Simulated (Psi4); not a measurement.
# r2SCAN/aug-cc-pVTZ run of PH3 (phosphine)

What is the energy change on altering one bond length of PH3 (phosphine) at r2SCAN/aug-cc-pVTZ? 

Program for the calculation: Psi4 1.11.

**The experiment to reproduce.**

NIST CCCBDB quotes, for the gas: dipole moment 0.58 D.

The runs below are set against these values where they give the same quantity.

### Step 1. The system as given

PH3: 4 atoms, total charge 0, spin state singlet. SMILES: `P`. The coordinates come from a PBE0-D4/def2-TZVP relaxation.

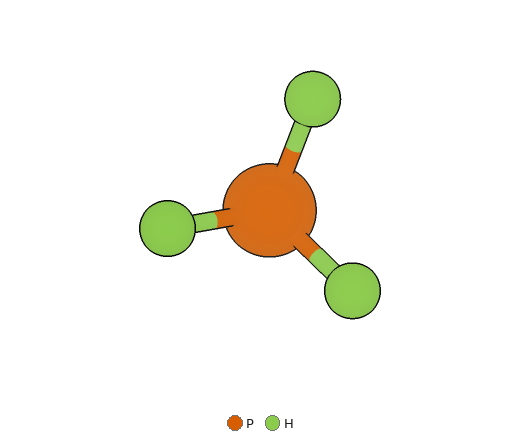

The structure, seen from a chosen angle (phosphorus orange, hydrogen green).

### Step 2. Energy and forces at r2SCAN/aug-cc-pVTZ

job.py

```python
import psi4

psi4.set_memory('1600 MB')
psi4.set_num_threads(1)
psi4.core.set_output_file('run.log', False)

geom = psi4.geometry("""
0 1
P      0.65384524    -0.61699558    -0.62890085
H      1.19222821    -0.06425069     1.94074873
H     -1.90011962    -1.25288842    -0.10809233
H      0.05423514     1.93413469    -1.20356657
units bohr
symmetry c1
no_reorient
no_com
""")

psi4.set_options({
    'basis': 'aug-cc-pVTZ',
    'puream': True,
    'e_convergence': 1e-09,
    'd_convergence': 1e-08,
    'scf_type': 'pk',
    'dft_radial_points': 99,
    'dft_spherical_points': 590,
})

e, wfn = psi4.gradient('r2scan', molecule=geom, return_wfn=True)
psi4.oeprop(wfn, 'DIPOLE', 'MAYER_INDICES', 'QUADRUPOLE', title='R2SCAN')
print('gradient / Eh bohr^-1')
print(e.np.round(6))
print(f'energy = {wfn.energy():.10f} Eh')
```

Command:

```bash
$ python job.py
```

run.log:

```text
[...]
  Running in c1 symmetry.
[...]
  Nuclear repulsion =   17.542621848700300
[...]
  Multiplicity = 1
[...]
  Nalpha       = 9
  Nbeta        = 9
[...]
    Number of basis functions: 119
[...]
   @RKS iter   1:  -343.05869132591965   -2.16022e-01   3.07670e-03 ADIIS/DIIS
[...]
   @RKS iter   9:  -343.12409290850871   -1.30740e-12   9.53517e-09 DIIS
[...]
    Orbital Energies [Eh]
    ---------------------
    Doubly Occupied:
       1A    -76.773325     2A     -6.471474     3A     -4.615787
       4A     -4.615787     5A     -4.611534     6A     -0.612451
       7A     -0.359912     8A     -0.359879     9A     -0.255546
[...]
  @RKS Final Energy:  -343.12409290850871
   => Energetics <=
    Nuclear Repulsion Energy =             17.5426218487002998
    One-Electron Energy =                -508.5285674104561622
    Two-Electron Energy =                 172.1458127074032802
    DFT Exchange-Correlation Energy =     -24.2839600541561857
    Empirical Dispersion Energy =           0.0000000000000000
    VV10 Nonlocal Energy =                  0.0000000000000000
    Total Energy =                       -343.1240929085087146
[...]
  -Total Gradient:
     Atom            X                  Y                   Z
    ------   -----------------  -----------------  -----------------
       1       -0.001276082417     0.001215311509     0.001203154187
       2        0.000045275794    -0.000328206226    -0.000848144576
       3        0.000862353355    -0.000021950810    -0.000310934903
       4        0.000359057395    -0.000856741086    -0.000036077676
[...]
 Multipole Moments:
 ------------------------------------------------------------------------------------
     Multipole            Electronic (a.u.)      Nuclear  (a.u.)        Total (a.u.)
 ------------------------------------------------------------------------------------
 L = 1.  Multiply by 2.5417464519 to convert [e a0] to [Debye]
 Dipole X            :         -9.3147216            9.1540223           -0.1606992
 Dipole Y            :          8.7896221           -8.6379381            0.1516840
 Dipole Z            :          8.9589451           -8.8044229            0.1545222
 Magnitude           :                                                    0.2696468
 L = 2.  Multiply by 1.3450342976 to convert [e a0^2] to [Debye ang]
 Quadrupole XX       :        -23.1405139           11.4475081          -11.6930058
 Quadrupole XY       :          4.3503332           -3.6423599            0.7079733
[...]
```

The script printed:

```text
gradient / Eh bohr^-1
[[-1.276e-03  1.215e-03  1.203e-03]
 [ 4.500e-05 -3.280e-04 -8.480e-04]
 [ 8.620e-04 -2.200e-05 -3.110e-04]
 [ 3.590e-04 -8.570e-04 -3.600e-05]]
energy = -343.1240929085 Eh
```

Wall time 69 s (1 thread of Intel Xeon Platinum 8259CL at 2.50GHz (Skylake/Cascade Lake), shared host); peak memory 0.9 GiB.

### Step 3. The distorted shape

calc.inp

```
memory 1.6 GB

molecule {
  0 1
  P
  H 1 R2
  H 1 R3 2 A3
  H 1 R4 3 A4 2 D4

  R2 = 1.419782
  R3 = 1.419768
  A3 = 93.0914
  R4 = 2.1296
  A4 = 93.10705
  D4 = -93.27821
  units angstrom
  symmetry c1
  no_reorient
  no_com
}

set globals {
  reference rks
  puream true
  e_convergence 1e-09
  d_convergence 1e-08
  scf_type pk
  dft_radial_points 99
  dft_spherical_points 590
}

E, wfn = gradient("r2scan/aug-cc-pVTZ", return_wfn=True)
oeprop(wfn, "WIBERG_LOWDIN_INDICES", "DIPOLE", "LOWDIN_CHARGES", title="R2SCAN")
```

Command:

```bash
$ psi4 calc.inp calc.out -n 1
```

calc.out:

```text
[...]
  Running in c1 symmetry.
[...]
  Nuclear repulsion =   15.569133628026318
[...]
  Multiplicity = 1
[...]
  Nalpha       = 9
  Nbeta        = 9
[...]
    Number of basis functions: 119
[...]
   @RKS iter   1:  -342.97017406632182   -2.72290e-01   3.13068e-03 DIIS/ADIIS
[...]
   @RKS iter  11:  -343.05134803721609   -1.47793e-12   1.71906e-09 DIIS
[...]
    Orbital Energies [Eh]
    ---------------------
    Doubly Occupied:
       1A    -76.809321     2A     -6.501398     3A     -4.647613
       4A     -4.644845     5A     -4.641457     6A     -0.600576
       7A     -0.369350     8A     -0.304442     9A     -0.260602
[...]
  @RKS Final Energy:  -343.05134803721609
   => Energetics <=
    Nuclear Repulsion Energy =             15.5691336280263180
    One-Electron Energy =                -504.3103049513803740
    Two-Electron Energy =                 169.8459303462641117
    DFT Exchange-Correlation Energy =     -24.1561070601261001
    Empirical Dispersion Energy =           0.0000000000000000
    VV10 Nonlocal Energy =                  0.0000000000000000
    Total Energy =                       -343.0513480372160871
[...]
  -Total Gradient:
     Atom            X                  Y                   Z
    ------   -----------------  -----------------  -----------------
       1       -0.058147470672     0.008502279951     0.008040016826
       2       -0.002708927092    -0.001246154374    -0.001724347065
       3       -0.002713220584    -0.001795187701    -0.001151061424
       4        0.063685748057    -0.005466338307    -0.005169709405
[...]
 Multipole Moments:
 ------------------------------------------------------------------------------------
     Multipole            Electronic (a.u.)      Nuclear  (a.u.)        Total (a.u.)
 ------------------------------------------------------------------------------------
 L = 1.  Multiply by 2.5417464519 to convert [e a0] to [Debye]
 Dipole X            :         -2.0486580            1.8711447           -0.1775133
 Dipole Y            :         -0.9485166            1.1421566            0.1936400
 Dipole Z            :         -0.8989032            1.0823399            0.1834367
 Magnitude           :                                                    0.3204004
[...]
```

It took 87 s on 1 thread of Intel Xeon Platinum 8259CL at 2.50GHz (Skylake/Cascade Lake), shared host; peak memory 0.91 GiB.

### Step 4. What came out

Level: r2SCAN/aug-cc-pVTZ.

| quantity | value |
| --- | --- |
| first shape: total energy | -343.12409 Eh |
| first shape: dipole moment | 0.69 D |
| first shape: HOMO energy | -6.95 eV |
| first shape: LUMO energy | 0.10 eV |
| first shape: HOMO–LUMO gap | 7.06 eV |
| first shape: largest force on an atom | 0.110 eV/Å |
| distorted shape: total energy | -343.05135 Eh |
| distorted shape: dipole moment | 0.81 D |
| distorted shape: HOMO energy | -7.09 eV |
| distorted shape: LUMO energy | -3.00 eV |
| distorted shape: HOMO–LUMO gap | 4.10 eV |
| distorted shape: largest force on an atom | 3.298 eV/Å |
| energy change with the P1–H4 bond stretched from 1.420 to 2.130 Å | 1.979 eV |

What this shows: With the P1–H4 bond stretched from 1.420 to 2.130 Å the energy rises by 1.98 eV (46 kcal/mol). The first shape isn't relaxed at this level, so the change isn't measured from a minimum. Experiment gives 0.58 D for the dipole moment (NIST CCCBDB), so the computed value is 0.11 D (18 %) too high.
